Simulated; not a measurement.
**Molecular dynamics, with input and output: C₃H₇NO₂ (part 1 of 2)**

System: C₃H₇NO₂.
Method: RKS BLYP-d3bjatm/def2-SVP.

The geometry comes from this level: PBE0-D4/def2-TZVP.

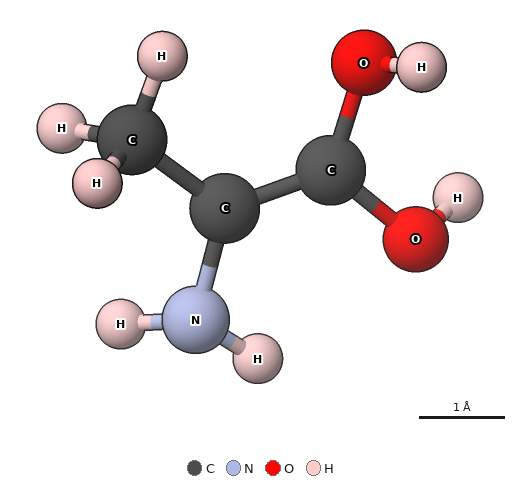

Figure 1. The structure as given in the input (ball-and-stick view, seen at a tilt). Bond lengths as drawn: C–C 1.33 to 1.49 Å, C–H 1.09 to 1.10 Å, C–N 1.40 Å, C–O 1.37 Å, H–N 1.01 Å and H–O 0.96 Å.

Results in brief:

```tsv
quantity	value
outcome	finished
mean temperature over the second half	163 K
trajectory	50 steps, 50 fs
ensemble	nve
temperature in the input	300 K
time step	1 fs
potential energy (last step)	−8799.2179 eV
mean-field energy (last step)	−8798.6899 eV
dispersion energy (last step)	−0.5280 eV
SCF solution under orbital rotations (last step)	stable
largest force (length of the vector) (last step)	2.076 eV/Å
dipole moment (last step)	0.87 D
hardware	4 threads of Arm Neoverse V2, 23 GiB of memory available, shared host
wall time	57 s (CPU time 3.6 min)
peak memory	0.51 GiB
```

So short a trajectory is not equilibrated.

Input:
```yaml
crystal:
  periodic: [false, false, false]
  atoms:
    - {symbol: C, position_ang: [-0.641904, -1.064034, 1.042818]}
    - {symbol: C, position_ang: [0.152706, -0.340950, 0.013311]}
    - {symbol: N, position_ang: [1.181277, -1.078802, -0.590365]}
    - {symbol: C, position_ang: [-0.031721, 0.947926, -0.270210]}
    - {symbol: O, position_ang: [0.795052, 1.605454, -1.144200]}
    - {symbol: O, position_ang: [-1.017726, 1.716827, 0.277428]}
    - {symbol: H, position_ang: [0.014545, -1.458533, 1.824606]}
    - {symbol: H, position_ang: [-1.166096, -1.918371, 0.598825]}
    - {symbol: H, position_ang: [-1.385055, -0.410889, 1.495106]}
    - {symbol: H, position_ang: [1.600092, -0.589408, -1.368348]}
    - {symbol: H, position_ang: [0.884810, -2.004380, -0.868349]}
    - {symbol: H, position_ang: [0.243048, 2.111878, -1.751279]}
    - {symbol: H, position_ang: [-0.608829, 2.448583, 0.755354]}
basis:
  gaussian: {orbitals: def2-SVP}
hamiltonian: {xc: {name: BLYP}, dispersion: d3bjatm}
md: {timestep: 1 fs, n_steps: 50, ensemble: nve, temperature: 300, initial_velocities: maxwell_boltzmann, seed: 405}
```

Launched with:
```bash
dft run in.yaml --threads 4 --pin off --events-out ev --progress --plain --max-ram 10444MiB
```

The program's output:
```
Functional definition: BLYP
  name "BLYP"
  cite "Becke, Phys. Rev. A 38, 3098 (1988) doi:10.1103/PhysRevA.38.3098"
  cite "Lee, Yang & Parr, Phys. Rev. B 37, 785 (1988) doi:10.1103/PhysRevB.37.785"
  parameter beta = 0.0042
  parameter a = 0.04918
  parameter b = 0.132
  parameter c = 0.2533
  parameter d = 0.349
  exchange = b88_x(beta = beta)
  correlation = lyp_c(a = a, b = b, c = c, d = d)
1338 factors; their error is unknown
mean field evaluation 1: about -8783.1881 eV, gradient 8.7e1 eV
mean field evaluation 2: about -8751.0647 eV, gradient 1.4e2 eV
mean field evaluation 4: about -8798.4462 eV, gradient 1.6e1 eV
mean field evaluation 8: about -8798.9982 eV, gradient 2.6e-1 eV
mean field evaluation 16: about -8798.9243 eV, gradient 1.8e-3 eV
mean field -8798.92430791 eV, -323.3545041906 hartree, gradient 3.1e-5 eV, S^2 0.000000; 0 other end points of the search recorded, 0 dependent functions left out
the calculation of the forces begins
reference -8798.92463421 eV, -323.3545161819 hartree; 24, 24 occupied and 95, 95 virtual orbitals, 1338 factors
md step     0: t =     0.00 fs  T =   300.0 K  F+E_penalty+E_count = -8799.45153502 eV  E_kin = 0.426558 eV  conserved = -8799.02497702 eV  (31 SCF iters)
these checks for a lower state are left out or cut short: starts, cluster_reference, orbital_swaps, neighbouring_geometries, increment
1338 factors; their error is unknown
mean field -8798.85538786 eV, -323.3519714254 hartree, gradient 7.5e-6 eV, S^2 0.000000; 0 other end points of the search recorded, 0 dependent functions left out
the calculation of the forces begins
reference -8798.85571240 eV, -323.3519833520 hartree; 24, 24 occupied and 95, 95 virtual orbitals, 1338 factors
md step     1: t =     1.00 fs  T =   256.2 K  F+E_penalty+E_count = -8799.38376437 eV  E_kin = 0.364303 eV  conserved = -8799.01946168 eV  (32 SCF iters, 3 dispersion substeps)
[... from here on the SCF iterations and repeated set-up lines of each step are left out, up to the last step ...]
md step     2: t =     2.00 fs  T =   228.6 K  F+E_penalty+E_count = -8799.34441198 eV  E_kin = 0.324978 eV  conserved = -8799.01943426 eV  (32 SCF iters, 3 dispersion substeps)
md step     3: t =     3.00 fs  T =   219.6 K  F+E_penalty+E_count = -8799.33595401 eV  E_kin = 0.312243 eV  conserved = -8799.02371106 eV  (32 SCF iters, 3 dispersion substeps)
md step     4: t =     4.00 fs  T =   195.1 K  F+E_penalty+E_count = -8799.30084873 eV  E_kin = 0.277415 eV  conserved = -8799.02343358 eV  (32 SCF iters, 3 dispersion substeps)
md step     5: t =     5.00 fs  T =   155.0 K  F+E_penalty+E_count = -8799.23994204 eV  E_kin = 0.220405 eV  conserved = -8799.01953713 eV  (32 SCF iters, 3 dispersion substeps)
md step     6: t =     6.00 fs  T =   134.1 K  F+E_penalty+E_count = -8799.20804993 eV  E_kin = 0.190607 eV  conserved = -8799.01744339 eV  (34 SCF iters, 3 dispersion substeps)
md step     7: t =     7.00 fs  T =   152.7 K  F+E_penalty+E_count = -8799.23629737 eV  E_kin = 0.217113 eV  conserved = -8799.01918404 eV  (32 SCF iters, 3 dispersion substeps)
md step     8: t =     8.00 fs  T =   194.0 K  F+E_penalty+E_count = -8799.29872172 eV  E_kin = 0.275897 eV  conserved = -8799.02282460 eV  (33 SCF iters, 3 dispersion substeps)
md step     9: t =     9.00 fs  T =   223.4 K  F+E_penalty+E_count = -8799.34192490 eV  E_kin = 0.317643 eV  conserved = -8799.02428148 eV  (32 SCF iters, 3 dispersion substeps)
md step    10: t =    10.00 fs  T =   228.8 K  F+E_penalty+E_count = -8799.34683635 eV  E_kin = 0.325262 eV  conserved = -8799.02157456 eV  (33 SCF iters, 3 dispersion substeps)
md step    11: t =    11.00 fs  T =   232.8 K  F+E_penalty+E_count = -8799.35119980 eV  E_kin = 0.330946 eV  conserved = -8799.02025410 eV  (33 SCF iters, 3 dispersion substeps)
md step    12: t =    12.00 fs  T =   245.5 K  F+E_penalty+E_count = -8799.37232030 eV  E_kin = 0.349001 eV  conserved = -8799.02331883 eV  (32 SCF iters, 3 dispersion substeps)
md step    13: t =    13.00 fs  T =   242.9 K  F+E_penalty+E_count = -8799.36955656 eV  E_kin = 0.345350 eV  conserved = -8799.02420688 eV  (32 SCF iters, 3 dispersion substeps)
md step    14: t =    14.00 fs  T =   215.0 K  F+E_penalty+E_count = -8799.32755916 eV  E_kin = 0.305676 eV  conserved = -8799.02188366 eV  (32 SCF iters, 3 dispersion substeps)
md step    15: t =    15.00 fs  T =   181.7 K  F+E_penalty+E_count = -8799.27818491 eV  E_kin = 0.258386 eV  conserved = -8799.01979903 eV  (34 SCF iters, 3 dispersion substeps)
md step    16: t =    16.00 fs  T =   164.5 K  F+E_penalty+E_count = -8799.25336564 eV  E_kin = 0.233856 eV  conserved = -8799.01950933 eV  (34 SCF iters, 3 dispersion substeps)
md step    17: t =    17.00 fs  T =   166.0 K  F+E_penalty+E_count = -8799.25719501 eV  E_kin = 0.236017 eV  conserved = -8799.02117757 eV  (32 SCF iters, 3 dispersion substeps)
md step    18: t =    18.00 fs  T =   169.7 K  F+E_penalty+E_count = -8799.26438748 eV  E_kin = 0.241244 eV  conserved = -8799.02314327 eV  (32 SCF iters, 3 dispersion substeps)
md step    19: t =    19.00 fs  T =   159.9 K  F+E_penalty+E_count = -8799.24917716 eV  E_kin = 0.227287 eV  conserved = -8799.02189019 eV  (32 SCF iters, 3 dispersion substeps)
md step    20: t =    20.00 fs  T =   150.0 K  F+E_penalty+E_count = -8799.23222484 eV  E_kin = 0.213267 eV  conserved = -8799.01895811 eV  (34 SCF iters, 3 dispersion substeps)
md step    21: t =    21.00 fs  T =   162.2 K  F+E_penalty+E_count = -8799.25166343 eV  E_kin = 0.230577 eV  conserved = -8799.02108682 eV  (33 SCF iters, 3 dispersion substeps)
md step    22: t =    22.00 fs  T =   177.9 K  F+E_penalty+E_count = -8799.27771449 eV  E_kin = 0.252932 eV  conserved = -8799.02478280 eV  (34 SCF iters, 3 dispersion substeps)
md step    23: t =    23.00 fs  T =   165.2 K  F+E_penalty+E_count = -8799.25851777 eV  E_kin = 0.234921 eV  conserved = -8799.02359698 eV  (34 SCF iters, 3 dispersion substeps)
md step    24: t =    24.00 fs  T =   133.4 K  F+E_penalty+E_count = -8799.20943840 eV  E_kin = 0.189689 eV  conserved = -8799.01974914 eV  (34 SCF iters, 3 dispersion substeps)
md step    25: t =    25.00 fs  T =   117.4 K  F+E_penalty+E_count = -8799.18560109 eV  E_kin = 0.166987 eV  conserved = -8799.01861387 eV  (33 SCF iters, 3 dispersion substeps)
md step    26: t =    26.00 fs  T =   129.5 K  F+E_penalty+E_count = -8799.20496865 eV  E_kin = 0.184129 eV  conserved = -8799.02084008 eV  (34 SCF iters, 3 dispersion substeps)
md step    27: t =    27.00 fs  T =   148.6 K  F+E_penalty+E_count = -8799.23480176 eV  E_kin = 0.211255 eV  conserved = -8799.02354703 eV  (33 SCF iters, 3 dispersion substeps)
md step    28: t =    28.00 fs  T =   148.8 K  F+E_penalty+E_count = -8799.23502048 eV  E_kin = 0.211594 eV  conserved = -8799.02342650 eV  (33 SCF iters, 3 dispersion substeps)
md step    29: t =    29.00 fs  T =   133.5 K  F+E_penalty+E_count = -8799.20966631 eV  E_kin = 0.189800 eV  conserved = -8799.01986597 eV  (34 SCF iters, 3 dispersion substeps)
md step    30: t =    30.00 fs  T =   133.7 K  F+E_penalty+E_count = -8799.20882320 eV  E_kin = 0.190062 eV  conserved = -8799.01876143 eV  (33 SCF iters, 3 dispersion substeps)
md step    31: t =    31.00 fs  T =   159.4 K  F+E_penalty+E_count = -8799.24828202 eV  E_kin = 0.226665 eV  conserved = -8799.02161710 eV  (34 SCF iters, 3 dispersion substeps)
md step    32: t =    32.00 fs  T =   185.2 K  F+E_penalty+E_count = -8799.28706586 eV  E_kin = 0.263278 eV  conserved = -8799.02378778 eV  (32 SCF iters, 3 dispersion substeps)
md step    33: t =    33.00 fs  T =   188.5 K  F+E_penalty+E_count = -8799.29121280 eV  E_kin = 0.268002 eV  conserved = -8799.02321104 eV  (33 SCF iters, 3 dispersion substeps)
md step    34: t =    34.00 fs  T =   174.3 K  F+E_penalty+E_count = -8799.26862658 eV  E_kin = 0.247773 eV  conserved = -8799.02085323 eV  (33 SCF iters, 3 dispersion substeps)
md step    35: t =    35.00 fs  T =   166.1 K  F+E_penalty+E_count = -8799.25529293 eV  E_kin = 0.236178 eV  conserved = -8799.01911469 eV  (33 SCF iters, 3 dispersion substeps)
md step    36: t =    36.00 fs  T =   179.2 K  F+E_penalty+E_count = -8799.27573955 eV  E_kin = 0.254800 eV  conserved = -8799.02094001 eV  (33 SCF iters, 3 dispersion substeps)
md step    37: t =    37.00 fs  T =   196.4 K  F+E_penalty+E_count = -8799.30350947 eV  E_kin = 0.279193 eV  conserved = -8799.02431678 eV  (33 SCF iters, 3 dispersion substeps)
md step    38: t =    38.00 fs  T =   190.6 K  F+E_penalty+E_count = -8799.29423205 eV  E_kin = 0.271020 eV  conserved = -8799.02321202 eV  (33 SCF iters, 3 dispersion substeps)
md step    39: t =    39.00 fs  T =   171.5 K  F+E_penalty+E_count = -8799.26383678 eV  E_kin = 0.243873 eV  conserved = -8799.01996419 eV  (32 SCF iters, 3 dispersion substeps)
md step    40: t =    40.00 fs  T =   166.9 K  F+E_penalty+E_count = -8799.25740326 eV  E_kin = 0.237305 eV  conserved = -8799.02009854 eV  (33 SCF iters, 3 dispersion substeps)
md step    41: t =    41.00 fs  T =   177.5 K  F+E_penalty+E_count = -8799.27445259 eV  E_kin = 0.252445 eV  conserved = -8799.02200768 eV  (32 SCF iters, 3 dispersion substeps)
md step    42: t =    42.00 fs  T =   185.5 K  F+E_penalty+E_count = -8799.28636889 eV  E_kin = 0.263739 eV  conserved = -8799.02262949 eV  (33 SCF iters, 3 dispersion substeps)
md step    43: t =    43.00 fs  T =   183.0 K  F+E_penalty+E_count = -8799.28188453 eV  E_kin = 0.260132 eV  conserved = -8799.02175236 eV  (33 SCF iters, 3 dispersion substeps)
md step    44: t =    44.00 fs  T =   176.8 K  F+E_penalty+E_count = -8799.27255056 eV  E_kin = 0.251424 eV  conserved = -8799.02112684 eV  (33 SCF iters, 3 dispersion substeps)
md step    45: t =    45.00 fs  T =   173.3 K  F+E_penalty+E_count = -8799.26811194 eV  E_kin = 0.246430 eV  conserved = -8799.02168214 eV  (33 SCF iters, 3 dispersion substeps)
md step    46: t =    46.00 fs  T =   168.3 K  F+E_penalty+E_count = -8799.26183559 eV  E_kin = 0.239258 eV  conserved = -8799.02257758 eV  (32 SCF iters, 3 dispersion substeps)
md step    47: t =    47.00 fs  T =   155.6 K  F+E_penalty+E_count = -8799.24324279 eV  E_kin = 0.221262 eV  conserved = -8799.02198049 eV  (32 SCF iters, 3 dispersion substeps)
md step    48: t =    48.00 fs  T =   141.6 K  F+E_penalty+E_count = -8799.22221423 eV  E_kin = 0.201327 eV  conserved = -8799.02088681 eV  (32 SCF iters, 3 dispersion substeps)
md step    49: t =    49.00 fs  T =   136.0 K  F+E_penalty+E_count = -8799.21456727 eV  E_kin = 0.193431 eV  conserved = -8799.02113623 eV  (33 SCF iters, 3 dispersion substeps)
these checks for a lower state are left out or cut short: starts, cluster_reference, orbital_swaps, neighbouring_geometries, increment
1338 factors; their error is unknown
mean field evaluation 416: about -8798.6896 eV, gradient 8.7e-6 eV
mean field -8798.68957310 eV, -323.3458778454 hartree, gradient 8.7e-6 eV, S^2 0.000000; 0 other end points of the search recorded, 0 dependent functions left out
the calculation of the forces begins
reference -8798.68990384 eV, -323.3458899998 hartree; 24, 24 occupied and 95, 95 virtual orbitals, 1338 factors
1338 factors; their error is unknown
mean field -8798.68957310 eV, -323.3458778454 hartree, gradient 2.0e-5 eV, S^2 0.000000; 1 other end points of the search recorded, 0 dependent functions left out
the calculation of the forces begins
reference -8798.68990384 eV, -323.3458899998 hartree; 24, 24 occupied and 95, 95 virtual orbitals, 1338 factors
md step    50: t =    50.00 fs  T =   137.9 K  F+E_penalty+E_count = -8799.21757834 eV  E_kin = 0.196089 eV  conserved = -8799.02148957 eV  (32 SCF iters, 3 dispersion substeps)
```

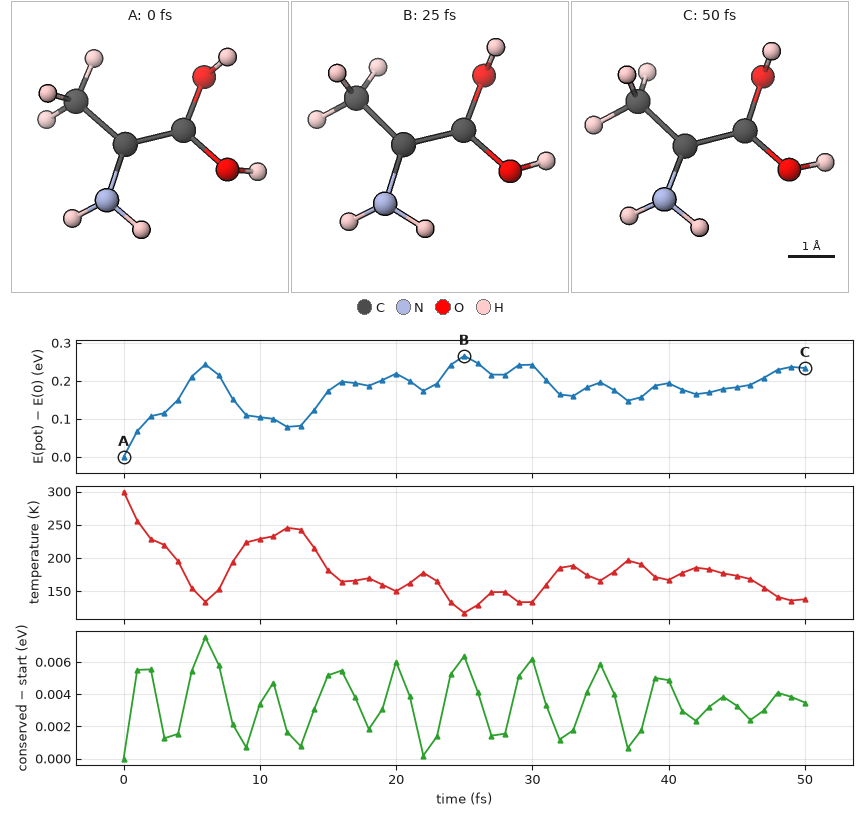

Figure 2. Frames of the molecular dynamics (ball-and-stick, seen at a tilt) above the curves, on which the letters mark them. The trajectory kept here has 51 frames over 50 fs. The temperature starts at 300 K, ranges from 117 to 300 K and averages 163 K over the second half. The potential energy ends 0.234 eV above its first value. The conserved quantity stays within 0.0075 eV. After an unweighted best fit of the last frame on the first, the root-mean-square displacement is 0.32 Å, and H9 has moved furthest (0.59 Å).

```
Total energy: -8799.21790908 eV, -323.3652938345 hartree
Atom 0 at    -0.651260    -1.025140     1.016091 Å, force    -0.563529    -1.365347     1.353410 eV/Å
Atom 1 at     0.109810    -0.368536    -0.048412 Å, force     0.587223     1.361273    -0.277176 eV/Å
Atom 2 at     1.186494    -1.126355    -0.551581 Å, force    -0.020411     0.825671     0.774844 eV/Å
Atom 3 at    -0.000951     0.980328    -0.281805 Å, force    -0.510451    -2.011313     0.071385 eV/Å
Atom 4 at     0.776254     1.636102    -1.175031 Å, force     0.601785     1.138817    -1.052518 eV/Å
Atom 5 at    -0.989534     1.700912     0.312457 Å, force    -0.537760     0.756373     0.478491 eV/Å
Atom 6 at    -0.123133    -0.919834     2.013596 Å, force    -0.560385     0.178528    -0.301136 eV/Å
Atom 7 at    -0.625297    -2.143119     0.869422 Å, force    -0.186090     0.411588    -0.098558 eV/Å
Atom 8 at    -1.724808    -0.722972     1.061674 Å, force     0.430475     0.088622     0.234178 eV/Å
Atom 9 at     1.550165    -0.618841    -1.334018 Å, force     0.770064     0.123900    -1.126013 eV/Å
Atom 10 at     0.873925    -2.047741    -0.785803 Å, force    -0.134561    -1.091727    -0.562221 eV/Å
Atom 11 at     0.232373     2.354465    -1.604927 Å, force     0.330005    -0.644899     0.361473 eV/Å
Atom 12 at    -0.566324     2.183023     1.052515 Å, force    -0.206365     0.228514     0.143840 eV/Å
Dipole moment:    -0.065526     0.148231    -0.081571 e Å
```

Trajectory as extended XYZ (Å, eV, eV/Å), 16 of the 51 frames kept, from step=0 to step=50:
```
13
Properties=species:S:1:pos:R:3:forces:R:3 step=0 time_fs=0.0 energy=-8799.45154 temperature=300.0
C    -0.6419   -1.0640    1.0428   -0.0298   0.0778   0.0429
C     0.1527   -0.3409    0.0133    0.1130  -0.8928   0.1219
N     1.1813   -1.0788   -0.5904    0.3826  -0.0478   0.4146
C    -0.0317    0.9479   -0.2702   -0.1838   0.7929  -0.1080
O     0.7951    1.6055   -1.1442    1.0514  -0.0312  -0.0735
O    -1.0177    1.7168    0.2774   -0.9982  -0.1750  -0.0280
H     0.0145   -1.4585    1.8246    0.3091  -0.2474   0.4091
H    -1.1661   -1.9184    0.5988   -0.2689  -0.4584  -0.1895
H    -1.3851   -0.4109    1.4951   -0.3750   0.3041   0.2389
H     1.6001   -0.5894   -1.3683    0.2775   0.2983  -0.5087
H     0.8848   -2.0044   -0.8683   -0.1578  -0.6559  -0.2142
H     0.2430    2.1119   -1.7513   -0.4654   0.4149  -0.4946
H    -0.6088    2.4486    0.7554    0.3454   0.6206   0.3890
```
